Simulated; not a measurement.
**CH6GeO2: single points with varied inputs**

Aim: run CH6GeO2 under a spread of inputs, and see what each costs and gives.

Computed with an electronic-structure code, Gaussian basis. Level: the settings change from run to run.

## Step 1: The molecule

The geometry comes from an earlier relaxation with PBE0-D4 in a triple-zeta def2 set; it is a stationary point, not always the lowest conformer.

SMILES `O[CH2][GeH2][OH]`, 10 atoms, charge 0, spin multiplicity 1.

Atoms are counted from 1 here; the program's logs count them from 0.

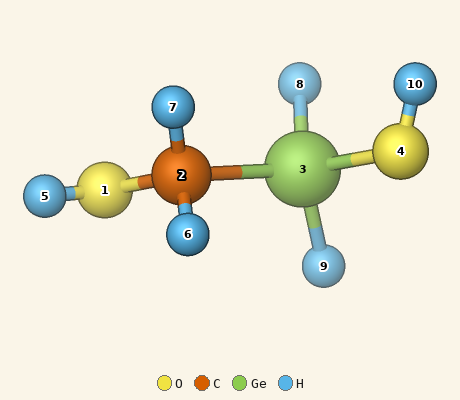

The geometry (oxygen yellow, carbon orange, germanium green, hydrogen blue); atoms are numbered from 1 in the order of the file.

## Step 2: B3LYP5/def2-TZVPD

Options: atoms shaken by 0.03 Å, high accuracy.

File in.yaml:

```yaml
crystal:
  periodic: [false, false, false]
  atoms:
    - {symbol: O, position_ang: [-1.929831, 0.387349, -0.086865]}
    - {symbol: C, position_ang: [-0.601949, 0.705331, -0.233362]}
    - {symbol: Ge, position_ang: [0.510814, -0.791180, 0.439625]}
    - {symbol: O, position_ang: [2.240385, -0.339046, 0.300400]}
    - {symbol: H, position_ang: [-2.480424, 1.076938, -0.350559]}
    - {symbol: H, position_ang: [-0.297770, 1.626606, 0.423686]}
    - {symbol: H, position_ang: [-0.323117, 0.891993, -1.307227]}
    - {symbol: H, position_ang: [0.179450, -2.040369, -0.452583]}
    - {symbol: H, position_ang: [0.257664, -1.051001, 1.925301]}
    - {symbol: H, position_ang: [2.594024, -0.626184, -0.537017]}
basis:
  gaussian: {orbitals: def2-TZVPD}
hamiltonian: {xc: {name: B3LYP5}}
accuracy: high
output: {forces: true}
```

Started as:

```
> dft run in.yaml --threads 4 --pin off --events-out ev --progress --plain --max-ram 10444MiB
```

The program printed (excerpt; [...] marks lines left out):

```text
Functional definition: B3LYP5
  name "B3LYP5"
  cite "Stephens, Devlin, Chabalowski & Frisch, J. Phys. Chem. 98, 11623 (1994) doi:10.1021/j100096a001"
  cite "Becke, Phys. Rev. A 38, 3098 (1988) doi:10.1103/PhysRevA.38.3098"
  cite "Lee, Yang & Parr, Phys. Rev. B 37, 785 (1988) doi:10.1103/PhysRevB.37.785"
  cite "Vosko, Wilk & Nusair, Can. J. Phys. 58, 1200 (1980) doi:10.1139/p80-159"
[...]
3743 factors; integrals over basis functions are off by at most 4.3e-9 eV
[...]
mean field -61744.48085134 eV, -2269.0678193744 hartree, gradient 2.3e-8 eV, S^2 0.000000; 0 other end points of the search recorded, 0 dependent functions left out
[...]
reference -61744.48089827 eV, -2269.0678210990 hartree; 30, 30 occupied and 195, 195 virtual orbitals, 3743 factors
Total energy: -61744.48089827 eV, -2269.0678210990 hartree
Atom 0 at    -1.929831     0.387349    -0.086865 Å, force    -0.069293    -2.345861     0.905949 eV/Å
Atom 1 at    -0.601949     0.705331    -0.233362 Å, force     2.094321     1.862229     0.338546 eV/Å
Atom 2 at     0.510814    -0.791180     0.439625 Å, force    -0.575860    -0.374121    -0.351424 eV/Å
Atom 3 at     2.240385    -0.339046     0.300400 Å, force    -0.110276     0.081571     0.290913 eV/Å
Atom 4 at    -2.480424     1.076938    -0.350559 Å, force    -1.413656     1.865395    -0.718577 eV/Å
Atom 5 at    -0.297770     1.626606     0.423686 Å, force    -0.425059    -1.251046    -1.276684 eV/Å
Atom 6 at    -0.323117     0.891993    -1.307227 Å, force    -0.096403     0.080805     0.832982 eV/Å
Atom 7 at     0.179450    -2.040369    -0.452583 Å, force     0.237992     0.195743     0.273375 eV/Å
Atom 8 at     0.257664    -1.051001     1.925301 Å, force     0.020804    -0.029960     0.117058 eV/Å
Atom 9 at     2.594024    -0.626184    -0.537017 Å, force     0.337428    -0.084756    -0.412139 eV/Å
Dipole moment:    -0.165581     0.182576    -0.336018 e Å
```

Run time: 13 s. Hardware: 4 threads of AMD EPYC 7B13, shared host; peak memory 1.4 GiB.

Largest force 2.823 eV/Å, dipole 2.00 D.

## Step 3: PBEsol/x2c-TZVPPall

Set apart from the defaults: charge +1, multiplicity 2, D3(BJ) with three-body dispersion, the search for lower states set to full.

File in.yaml:

```yaml
crystal:
  periodic: [false, false, false]
  atoms:
    - {symbol: O, position_ang: [-1.949324, 0.362571, -0.099915]}
    - {symbol: C, position_ang: [-0.587827, 0.729993, -0.223341]}
    - {symbol: Ge, position_ang: [0.487497, -0.788436, 0.409480]}
    - {symbol: O, position_ang: [2.211808, -0.332534, 0.274096]}
    - {symbol: H, position_ang: [-2.498185, 1.103840, -0.366574]}
    - {symbol: H, position_ang: [-0.335480, 1.607802, 0.384741]}
    - {symbol: H, position_ang: [-0.310757, 0.952916, -1.262108]}
    - {symbol: H, position_ang: [0.220417, -2.042027, -0.447805]}
    - {symbol: H, position_ang: [0.251162, -1.056531, 1.901447]}
    - {symbol: H, position_ang: [2.593888, -0.588595, -0.567024]}
basis:
  gaussian: {orbitals: x2c-TZVPPall}
total_charge: 1
magnetization: {spin_polarized: true, initial_magnetization: 1}
hamiltonian: {xc: {name: PBEsol}, dispersion: d3bjatm}
scf: {lower_state_search: full}
```

Same command.

The program printed (excerpt; [...] marks lines left out):

```text
Functional definition: PBEsol
  name "PBEsol"
  cite "Perdew et al., Phys. Rev. Lett. 100, 136406 (2008) doi:10.1103/PhysRevLett.100.136406"
  cite "Perdew, Burke & Ernzerhof, Phys. Rev. Lett. 77, 3865 (1996) doi:10.1103/PhysRevLett.77.3865"
  parent pbesol
[...]
1216 factors; their error is unknown
[...]
mean field -62261.51705506 eV, -2288.0685494015 hartree, gradient 2.5e-5 eV, S^2 0.752099; 11 other end points of the search recorded, 0 dependent functions left out
reference -62261.51709404 eV, -2288.0685508339 hartree; 30, 29 occupied and 195, 196 virtual orbitals, 1216 factors
Total energy: -62261.58102200 eV, -2288.0709001430 hartree
Relativity: scalar
```

Wall time 12 s (4 threads of AMD EPYC 7B13, shared host); peak memory 0.67 GiB.

⟨S²⟩ 0.752.

## Step 4: PBEsol/6-31G

Set apart from the defaults: atoms shaken by 0.15 Å, D3(BJ) dispersion.

File in.yaml:

```yaml
crystal:
  periodic: [false, false, false]
  atoms:
    - {symbol: O, position_ang: [-1.841847, 0.344893, -0.047216]}
    - {symbol: C, position_ang: [-0.667937, 0.682891, -0.364167]}
    - {symbol: Ge, position_ang: [0.266058, -0.857840, 0.214046]}
    - {symbol: O, position_ang: [2.287298, -0.350995, 0.068403]}
    - {symbol: H, position_ang: [-2.423705, 1.078766, -0.591362]}
    - {symbol: H, position_ang: [-0.512993, 1.673743, 0.399625]}
    - {symbol: H, position_ang: [-0.236456, 1.019985, -1.188774]}
    - {symbol: H, position_ang: [0.200699, -2.168067, -0.555121]}
    - {symbol: H, position_ang: [0.293057, -1.054433, 2.215942]}
    - {symbol: H, position_ang: [2.569007, -0.761754, -0.596266]}
basis:
  gaussian: {orbitals: 6-31G}
hamiltonian: {xc: {name: PBEsol}, dispersion: d3bj}
```

Launched as before.

The program printed:

```text
Functional definition: PBEsol
  name "PBEsol"
  cite "Perdew et al., Phys. Rev. Lett. 100, 136406 (2008) doi:10.1103/PhysRevLett.100.136406"
  cite "Perdew, Burke & Ernzerhof, Phys. Rev. Lett. 77, 3865 (1996) doi:10.1103/PhysRevLett.77.3865"
  parent pbesol
  exchange = pbesol_x
  correlation = pbesol_c
720 factors; integrals over basis functions are off by at most 4.5e-4 eV
mean field evaluation 1: about -61644.6489 eV, gradient 7.9e1 eV
mean field evaluation 2: about -61517.0724 eV, gradient 2.0e2 eV
mean field evaluation 4: about -61656.1642 eV, gradient 1.8e1 eV
mean field evaluation 8: about -61656.8666 eV, gradient 7.6e-1 eV
mean field evaluation 16: about -61656.8464 eV, gradient 2.8e-4 eV
mean field -61656.84642181 eV, -2265.8473134899 hartree, gradient 3.5e-5 eV, S^2 0.000000; 0 other end points of the search recorded, 0 dependent functions left out
reference -61656.84645940 eV, -2265.8473148714 hartree; 30, 30 occupied and 38, 38 virtual orbitals, 720 factors
Total energy: -61656.91601930 eV, -2265.8498711505 hartree
```

It took 0.6 s on 4 threads of AMD EPYC 7B13, shared host.

## Step 5: wB97/cc-pVDZ

This run has a grid of angular degree 47, the search for lower states set to light.

File in.yaml:

```yaml
crystal:
  periodic: [false, false, false]
  atoms:
    - {symbol: O, position_ang: [-1.949324, 0.362571, -0.099915]}
    - {symbol: C, position_ang: [-0.587827, 0.729993, -0.223341]}
    - {symbol: Ge, position_ang: [0.487497, -0.788436, 0.409480]}
    - {symbol: O, position_ang: [2.211808, -0.332534, 0.274096]}
    - {symbol: H, position_ang: [-2.498185, 1.103840, -0.366574]}
    - {symbol: H, position_ang: [-0.335480, 1.607802, 0.384741]}
    - {symbol: H, position_ang: [-0.310757, 0.952916, -1.262108]}
    - {symbol: H, position_ang: [0.220417, -2.042027, -0.447805]}
    - {symbol: H, position_ang: [0.251162, -1.056531, 1.901447]}
    - {symbol: H, position_ang: [2.593888, -0.588595, -0.567024]}
basis:
  gaussian: {orbitals: cc-pVDZ, final_grid: {core_spheres: 20, valence_spheres: 16, degree: 47}}
hamiltonian: {xc: {name: wB97}}
scf: {lower_state_search: light}
output: {forces: true}
```

Launched as before.

The program printed (excerpt; [...] marks lines left out):

```text
Functional definition: wB97
  name "wB97"
  cite "Chai & Head-Gordon, J. Chem. Phys. 128, 084106 (2008) doi:10.1063/1.2834918"
  cite "Becke, J. Chem. Phys. 107, 8554 (1997) doi:10.1063/1.475007"
[...]
  # The coefficients of nought are those of the uniform gas.
[...]
      + integral(e_c_pw_opposite_spin*poly(b97_u_opposite, 1, cos1, cos2, cos3, cos4))
1173 factors; their error is unknown
346 factors; integrals over basis functions are off by at most 1.4e-5 eV
[...]
mean field -61749.51950388 eV, -2269.2529864402 hartree, gradient 3.0e-5 eV, S^2 0.000000; 0 other end points of the search recorded, 0 dependent functions left out
[...]
reference -61749.51949457 eV, -2269.2529860979 hartree; 30, 30 occupied and 69, 69 virtual orbitals, 1173 factors
Total energy: -61749.51949457 eV, -2269.2529860979 hartree
Atom 0 at    -1.949324     0.362571    -0.099915 Å, force    -0.063246    -0.387968     0.140930 eV/Å
Atom 1 at    -0.587827     0.729993    -0.223341 Å, force     0.015928    -0.344496     0.140837 eV/Å
Atom 2 at     0.487497    -0.788436     0.409480 Å, force    -0.438474     0.000956    -0.031013 eV/Å
Atom 3 at     2.211808    -0.332534     0.274096 Å, force     0.256873     0.148062     0.245448 eV/Å
Atom 4 at    -2.498185     1.103840    -0.366574 Å, force    -0.074739     0.206113    -0.072728 eV/Å
Atom 5 at    -0.335480     1.607802     0.384741 Å, force     0.111573     0.306577     0.185107 eV/Å
Atom 6 at    -0.310757     0.952916    -1.262108 Å, force     0.118596     0.101829    -0.344870 eV/Å
Atom 7 at     0.220417    -2.042027    -0.447805 Å, force    -0.037260     0.025343     0.032934 eV/Å
Atom 8 at     0.251162    -1.056531     1.901447 Å, force    -0.010420     0.009354    -0.045936 eV/Å
Atom 9 at     2.593888    -0.588595    -0.567024 Å, force     0.121170    -0.065770    -0.250708 eV/Å
Dipole moment:    -0.136587     0.213832    -0.369276 e Å
```

It took 1.7 s on 4 threads of AMD EPYC 7B13, shared host.

Largest force 0.440 eV/Å, dipole 2.15 D.

## Step 6: LC-wPBE/cc-pVDZ

Options: multiplicity 3, density fitting with cc-pVTZ-jkfit, a point charge of 0.50 e beside it, the search for lower states set to light.

in.yaml, as its differences from that of step 5:

```diff
@@ -14,4 +14,5 @@
 basis:
-  gaussian: {orbitals: cc-pVDZ, final_grid: {core_spheres: 20, valence_spheres: 16, degree: 47}}
-hamiltonian: {xc: {name: wB97}}
+  gaussian: {orbitals: cc-pVDZ, fitting: {mean_field: cc-pVTZ-jkfit}, point_charges: [{charge: 0.50, position_ang: [6.748, -0.333, 0.845]}]}
+magnetization: {spin_polarized: true, initial_magnetization: 2}
+hamiltonian: {xc: {name: LC-wPBE}}
 scf: {lower_state_search: light}
```

The command is unchanged.

The program printed (excerpt; [...] marks lines left out):

```text
Functional definition: LC-wPBE
  name "LC-wPBE"
  cite "Vydrov & Scuseria, J. Chem. Phys. 125, 234109 (2006) doi:10.1063/1.2409292"
  cite "Heyd & Scuseria, J. Chem. Phys. 120, 7274 (2004) doi:10.1063/1.1668634"
  cite "Ernzerhof & Perdew, J. Chem. Phys. 109, 3313 (1998) doi:10.1063/1.476928"
  cite "Perdew, Burke & Ernzerhof, Phys. Rev. Lett. 77, 3865 (1996) doi:10.1103/PhysRevLett.77.3865"
  parent pbe
[...]
624 factors; integrals over basis functions are off by at most 1.0e-1 eV
624 factors; integrals over basis functions are off by at most 6.8e-7 eV
[...]
mean field -61728.93995871 eV, -2268.4967021044 hartree, gradient 1.4e-5 eV, S^2 2.010585; 4 other end points of the search recorded, 0 dependent functions left out
[...]
reference -61728.93995872 eV, -2268.4967021047 hartree; 31, 29 occupied and 68, 70 virtual orbitals, 624 factors
Total energy: -61728.93995872 eV, -2268.4967021047 hartree
Atom 0 at    -1.949324     0.362571    -0.099915 Å, force     0.748869    -0.394616     0.171896 eV/Å
Atom 1 at    -0.587827     0.729993    -0.223341 Å, force    -1.314615     0.572336    -0.244661 eV/Å
Atom 2 at     0.487497    -0.788436     0.409480 Å, force    -3.343827    -2.213086     0.121926 eV/Å
Atom 3 at     2.211808    -0.332534     0.274096 Å, force     2.453622     2.290908     3.600324 eV/Å
Atom 4 at    -2.498185     1.103840    -0.366574 Å, force    -0.186963     0.393627    -0.123479 eV/Å
Atom 5 at    -0.335480     1.607802     0.384741 Å, force     0.170870     0.034349     0.275760 eV/Å
Atom 6 at    -0.310757     0.952916    -1.262108 Å, force     0.202869    -0.228322    -0.169136 eV/Å
Atom 7 at     0.220417    -2.042027    -0.447805 Å, force    -0.201573     0.322091     0.132047 eV/Å
Atom 8 at     0.251162    -1.056531     1.901447 Å, force     0.055653     0.273409    -0.165961 eV/Å
Atom 9 at     2.593888    -0.588595    -0.567024 Å, force     1.445702    -1.049432    -3.598262 eV/Å
Dipole moment:    -0.329374     0.461563    -0.153024 e Å
```

It took 3.4 s on 4 threads of AMD EPYC 7B13, shared host; peak memory 0.31 GiB.

Largest force 4.922 eV/Å, dipole 2.82 D, ⟨S²⟩ 2.011.

(Part 1 of 2 ends here.)
